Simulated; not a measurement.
## YbP: field-gradient calculation

YbP (Fm-3m, 2 atoms in the cell), computed with DFT PBE+U, scalar-relativistic, plane waves, PAW, Ueff = 6 eV on Yb f, spin-polarised.

The structure derives from an entry of the Crystallography Open Database. Figures and captions count atoms from 1; the log counts them from 0 in places.

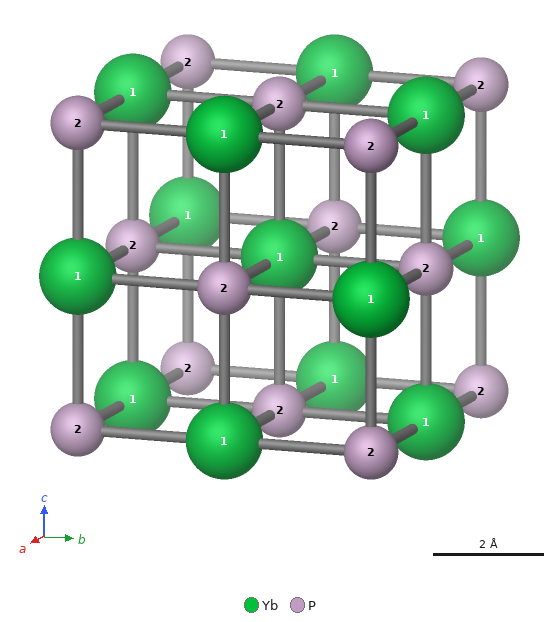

Fig. 1: The input geometry (ball-and-stick view of the cell 4 times as large as that of the calculation, set on its symmetry axes, seen slightly off an axis; atoms are numbered from 1 in the order of the input).

Input
```yaml
crystal:
  lattice:
    - [0.0, 2.8584162702, 2.8584162702]
    - [2.8584162702, 0.0, 2.8584162702]
    - [2.8584162702, 2.8584162702, 0.0]
  atoms:
    - { symbol: Yb, position: [0.5, 0.5, 0.5], spin: 0.05 }
    - { symbol: P, position: [0.0, 0.0, 0.0] }
basis:
  ecutwfc: 420
  ecutrho_ratio: 4
kpoints:
  mp_grid: { grid: [10, 10, 10] }
hamiltonian:
  xc: pbe
  hubbard: { sites: [{ species: Yb, l: f, u_eff: 6.0 }] }
scf:
  occupations: { method: gaussian, width: 0.05 }
  lower_state_search: "off"
output:
  forces: true
  stress: true
  eigenvalues: true
  populations: true
  hubbard: { sites: [{ species: Yb, l: f }] }
  efg: { contact_densities: true, quadrupole_moments_barn: { Yb: 2.8 } }
magnetization:
  spin_polarized: true
checkpoint:
  read: start.run
  write: ck
  compress: false
  write_wavefunctions: false
  write_every: 100000
```

Run on 2 threads of AMD EPYC (Zen 4), 64 GiB of memory available, shared host.

Command:
```bash
dft run input.yaml --threads 2 --pin off --max-ram 5120MiB --backend cpu --events-out ev --progress --plain --runs-dir out
```

Output
```
Warning: checkpoint.read: spin seed differs: saved 0cf31ae51399…, current 3af5e6871fa9…; the loaded state replaces the seed-built initial guess (but the starting_ns of a DFT+U solve that opens without the state's occupation matrices), so the run may converge into the producing seed's basin, or, where the symmetry group that follows from this deck's starting moments and starting_ns does not hold the saved magnetisation, lose that magnetisation at its first build. Where atoms have moved since the state was saved, this difference can also decide whether moments are moved with them. A self-consistent run of this deck without the state starts from its starting moments and, under a DFT+U term, its starting_ns
Yb: projections on atomic orbitals take those of the free atom [Kr 4d10] 4f14 5s2 5p6 5d0 6s2, of charge +0.00 (hamiltonian.pseudopotentials.projection_atoms); the dataset's partial waves leave at most 1.5e-4 of an orbital's norm unspanned inside its sphere
P: projections on atomic orbitals take those of the free atom [Ne] 3s2 3p3, of charge +0.00 (hamiltonian.pseudopotentials.projection_atoms); the dataset's partial waves leave at most 1.0e-7 of an orbital's norm unspanned inside its sphere
Yb: output.efg is read without spin–orbit coupling, which moves field gradients at and beside such atoms by some per cent and up to a factor of two; PAW files take it under magnetization.noncollinear and magnetization.spin_orbit
Engine: dft, x86_64-unknown-linux-gnu
Pseudopotentials: kind: paw
Pseudopotential: Yb, paw, valence charge 24, recommended cutoff 420 eV (normal), Yb.paw
Pseudopotential: P, paw, valence charge 5, recommended cutoff 420 eV (normal), P.paw
Functional definition: PBE
  parameter kappa = 0.804
  parameter beta = 0.06672455060314922
  exchange = pbe_x(kappa = kappa, mu = beta*pi^2/3)
  correlation = pbe_c(beta = beta)
Crystal: 2 atoms, lattice volume = 46.710 Å³
Basis set: ecut = 420 eV, 941 PW (Γ), exchange–correlation on 60×60×60 points (8 copies of the dense FFT grid, shifted against one another)
Bands: 19, of which v1, the nominal top of the filled ones, is band 15 counted from 1 (14 counted from 0)
Symmetry: 48 space group operations
Space group: Fm-3m (ITA 225), of the structure as read, at distance tolerance 3.6e-5 Å
Magnetic group: BNS 225.116 (UNI 1618), of the structure as read, at distance tolerance 3.6e-5 Å
k-points: 47 of 1000
Non-local potential: Yb, projectors of the file, l = 0: 3, l = 1: 2, l = 2: 2, l = 3: 3
Non-local potential: P, projectors of the file, l = 0: 2, l = 1: 2, l = 2: 2
PAW form: soft (Blöchl's): semilocal exchange-correlation on the pseudo side does not see the compensation charge
PAW one-centre angular grid: Yb, 590 points (default); XC on 64 Gauss nodes
PAW one-centre angular grid: P, 110 points (default); XC on 64 Gauss nodes
Initial density: read from a saved state, or passed on in memory by an earlier SCF of this step, an earlier step, the calling program or the single point that the run made first
Stability of the state it starts from, as read at its close in the collinear treatment: not read negative (Ritz values of 1 − χ₀K, real part plus size of imaginary part, from 0.40 to 0.73, by its mixing steps under the symmetry group of the SCF that read it); its run was given moments
Starting moments: Σ|m| = 0.05 μB on 1 of 2 sites; this step starts from the density that it was given
Initial wavefunctions: pseudopotential atomic-orbital guess
Functional: x = pbe(κ = 0.804, μ = 0.2195149727645171), c = pbe(β = 0.06672455060314922)
iter 1 solved again at ethr=1.19e-7 eV; its pass at ethr=3.10e-3 eV (dr2=3.45e-5 eV) is discarded
SCF iter   1: F=—  HF=-14552.111643 eV  |F-HF|=—  |Δ(HF+E_count)|=         —  Δρ=8.08e-7 (↑8.08e-7 ↓5.13e-7)  dr2=7.88e-10  dr2_m=2.39e-11  M=0.000 μB ∫|m|=0.000 μB  β_m=0.30  ethr=1.19e-7  ⟨swp⟩=4.1  Hψ=15466  notcnv=0
eigensolver tolerance schedule: the retry pair's looser diagonalisation over-reported the residual by 43831.61 of it (diagonalisation noise at an unbounded share of the residual, at the tolerance the schedule requests for it); recorded, not acted on — ethr = c·dr2/N_el stays at c = 1.0e-1
preconditioner: auto → Kerker (q_TF=auto, 2.520 Å⁻¹)  [metal: Δε(μ)=0.038 eV  Ē_g=11.296 eV  σ=0.050 eV  W_gap=0.38  n_scr=14 (ndim 8)  ℏωp=28.2 eV  f_vac=0.000  D(μ)=2.83/eV (n_scr^D=26)]
spin=Collinear: Kerker preconditioning applied to the charge; magnetization (m = ρ↑ − ρ↓) channel mixes plain (no charge-response kernel on spin).
SCF iter   2: F=-14552.111643 eV  HF=-14552.111643 eV  |F-HF|=2.64e-10  |Δ(HF+E_count)|=   2.60e-8  Δρ=3.31e-7 (↑3.31e-7 ↓1.51e-7)  dr2=5.60e-11  dr2_m=1.90e-11  M=0.000 μB ∫|m|=0.000 μB  ethr=2.72e-12  ⟨swp⟩=8.6  Hψ=10473  notcnv=0
WARN: the starting moments were not kept: the SCF closed with an absolute magnetisation of 1.8e-5 μB, where they sum to 0.05 μB in size (1 site). That is at most 0.1 of that sum. Measured as dr2_m measures the in/out step, that magnetisation stands 7.0e-11 eV from none, at or under the dr2_threshold of 1.0e-7 eV: it is no larger than a step whose dr2_m would equal this threshold. The system may hold no moment; this SCF shows only that its start led to no more than that. This SCF took its magnetisation from a saved state (the deck's checkpoint.read, a session's seed or a resume), or from the single point or search that the run made first, and not from the starting moments. Where the run's atoms have moved since that state, how it is taken is a key of its own (checkpoint.density_extrapolation: follow_atoms, where typed, takes the whole of its magnetisation to them with its atoms, but for some exceptions; the density_extrapolation keyword of a session's seed is the same key). To be rid of a resumed run's state, run its deck in a fresh run directory. To be rid of the state of a single point that the run made first, give starting moments in the input or, where a deck that gives them still makes one, type scf.lower_state_search: off. To try another start, run it without that state.
SCF 1 converged in 2 iterations: F = -14552.111643 eV  dr2 = 5.60e-11
  greatest PAW one-centre occupation: 0.996 electrons in one spin orbital (limit 2), on the Yb atom at site 0 (counted from 0), in its partial waves of l = 0
SCF converged after 2 iterations
Magnetization: 0.0000 μB (14.5000 up, 14.5000 down)
Absolute magnetization: 0.0000 μB (∫|ρ↑−ρ↓|, with the PAW one-centre terms)
Spin contamination: 0.0000 ħ² per cell (⟨S²⟩ above its minimum at these occupations)
Per-site moments (μB) at R_I (Å): [(4.740002063275178e-6, 1.1790967114575002), (9.327036260879926e-6, 1.1790967114575002)]
Free energy (F): -14552.111643 eV
Harris-Foulkes:  -14552.111643 eV  (|F-HF|=2.64e-10)
Internal energy: -14552.108106 eV  (E = F + TS)
E sigma→0 (E₀):  -14552.109875 eV
Entropy (-TS):   -0.003537 eV (-1.768 meV/atom)
Fermi energy:    9.733019 eV
--- Per-component energies (eV) ---
  E_band       = 14.211481
  E_kinetic    = 427.312188
  E_local      = -6429.241114  (includes V_loc(G=0)·N_el)
  E_nonlocal   = 583.477217
  E_hartree    = 2814.961502
  E_xc         = -226.087266
  E_vxc        = -265.835485  (∫ρ·V_xc dr)
  E_hubbard    = 0.589354  (on-site DFT+U / exact-exchange correction)
  E_vhub       = -40.219119  (the Hubbard potential's part of the band-sum identity)
  E_paw        = -7923.439203  (= ΣΔE_a)
  E_vpaw       = 108.794125  (= ΣTr[D̂ρ^β])
  E_aug_tail   = 0.000006  (compensation charges beyond the density's cutoff)
  E_ewald      = -3799.680791
  E_smearing   = -0.003537  (= −TS)
  E_closure    = -0.000000  (closes the sum)
  Σ components = -14552.111643   (vs F -14552.111643, Δ=0.00e0)
--- Forces (eV/Å), atoms counted from 1 ---
  atom   1  Yb     0.00000000     0.00000000     0.00000000
  atom   2  P      0.00000000    -0.00000000     0.00000000
  max |Σ_I F_I| component: 1.88e-28 eV/Å
--- Stress (GPa, compression-positive) ---
        0.001493       0.000000       0.000000
       -0.000000       0.001493       0.000000
        0.000000      -0.000000       0.001493
  P = ⅓ Tr σ = 0.0015 GPa (0.015 kbar)
--- PAW observables at the nuclei: V_zz in 10²¹ V/m², potentials from the cell's mean, atoms counted from 1 ---
  atom   1  Yb V_zz =    -0.000000   η = 0.0000   by run symmetry: forbidden   C_q = -0.0000 MHz
            electrostatic potential = -13560.290517 V   contact ρ = 6428928.161976 e/Å³   contact ρ_s (e/Å³): all electrons +0.000001, valence +0.000026
  atom   2  P  V_zz =    -0.000000   η = 0.0000   by run symmetry: forbidden
            electrostatic potential = -1498.119206 V   contact ρ = 16022.124411 e/Å³   contact ρ_s (e/Å³): all electrons +0.000001, valence -0.000002
--- Band table (eV; the first three rows and the last of 94) ---
  k-point 0 ↑: bands = ["-39.5931", "-11.9699", "-11.9699", "-11.9699", "-0.0221", "8.4501", "8.4501", "8.4501", "8.5780", "8.6986", "8.6986", "8.6986", "11.1982", "11.1982", "11.1982", "13.3039", "13.3039", "13.3039", "14.2210"]
  k-point 1 ↑: bands = ["-39.5926", "-11.9900", "-11.9718", "-11.9718", "0.0966", "8.3913", "8.4581", "8.4581", "8.5833", "8.6894", "8.6894", "8.6989", "10.4981", "10.8391", "10.8391", "13.4597", "13.5325", "13.5325", "14.7116"]
  k-point 2 ↑: bands = ["-39.5913", "-12.0420", "-11.9768", "-11.9768", "0.4279", "8.1147", "8.4846", "8.4846", "8.5960", "8.6664", "8.6664", "8.6997", "9.4589", "10.1866", "10.1866", "13.6122", "14.0787", "14.0787", "15.8673"]
  k-point 46 ↓: bands = ["-39.5862", "-12.1012", "-12.0706", "-12.0429", "1.3465", "8.0574", "8.1648", "8.3365", "8.6554", "8.6765", "8.7027", "8.7382", "8.7595", "8.9302", "9.1003", "13.6601", "15.0271", "15.4825", "17.3042"]
Occupation matrices written to [file]
--- Löwdin populations: 2 sites ---
  site symbol       q [e]    m [muB]
     0     Yb     24.0054     0.0000
     1      P      4.9622     0.0000
  spilling = 0.001118 (of n_electrons = 29.000000)
--- Occupation matrices: 1 shell (run DFT+U table (all-electron-ortho-atomic); ε = 1.03e-4) ---
  Yb0 f_4F: site group Oh (m-3m)
  Yb0 f_4F up     Tr n = 6.8996  λ = 0.974 0.974 0.974 0.993 0.993 0.993 0.998  [3× z3 0.33 (T1u 1.00) T1u(1.00) | 3× z(x2-y2) 0.33 (T2u 1.00) T2u(1.00) | xyz 1.00 (A2u 1.00) A2u(1.00)]
  Yb0 f_4F dn     Tr n = 6.8996  λ = 0.974 0.974 0.974 0.993 0.993 0.993 0.998  [3× z3 0.33 (T1u 1.00) T1u(1.00) | 3× z(x2-y2) 0.33 (T2u 1.00) T2u(1.00) | xyz 1.00 (A2u 1.00) A2u(1.00)]
  Tr n, λ and their labels are of the run-group-symmetrised matrices; stabiliser: 96 of 96 elements of G0×{1,Θ} (closed), max defect 2.0e-6 at τ = 2.2e-5
```

File populations.tsv
```
# site	symbol	l	j	q_up	q_dn
# orbitals = lowdin
# n_electrons = 29.000000
# spilling = 0.001118
# projection_atom_Yb: [Kr 4d10] 4f14 5s2 5p6 5d0 6s2
# projection_atom_P: [Ne] 3s2 3p3
0	Yb	0_5S	-	0.981353	0.981353
0	Yb	0_6S	-	0.189408	0.189408
0	Yb	1_5P	-	2.989393	2.989393
0	Yb	2_5D	-	0.930713	0.930711
0	Yb	3_4F	-	6.911817	6.911813
1	P	0_3S	-	0.675812	0.675811
1	P	1_3P	-	1.805303	1.805290
```

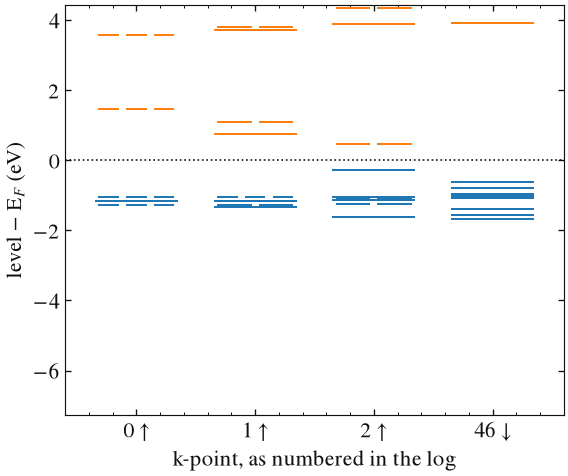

Fig. 2: Kohn–Sham levels near the Fermi level (dotted) at the few k-points that the log prints; levels within 0.02 eV of each other stand side by side. The system is metallic on the full mesh.

Key numbers

- outcome: converged
- space group (tolerance 0.01 Å): Fm-3m (225)
- electrons treated: 29
- free energy: −14552.1116 eV
- Fermi energy: 9.733 eV
- gap on the k-point mesh: none (metallic)
- net moment of the cell: 0.00 μB
- integrated absolute moment: 0.00 μB
- pressure: 0.00 GPa
- field gradient V_zz (10²¹ V/m²): zero at all sites
- largest force (length of the vector): under 0.001 eV/Å
- wall time: 3.1 s (CPU time 5.2 s)
- peak memory: 0.53 GiB

Notes

The program warns: the field gradients leave out spin–orbit coupling; some starting moments were not kept; the state was not tested for a lower one. DFT+U on an f shell has many self-consistent states, and spin–orbit coupling is left out here.
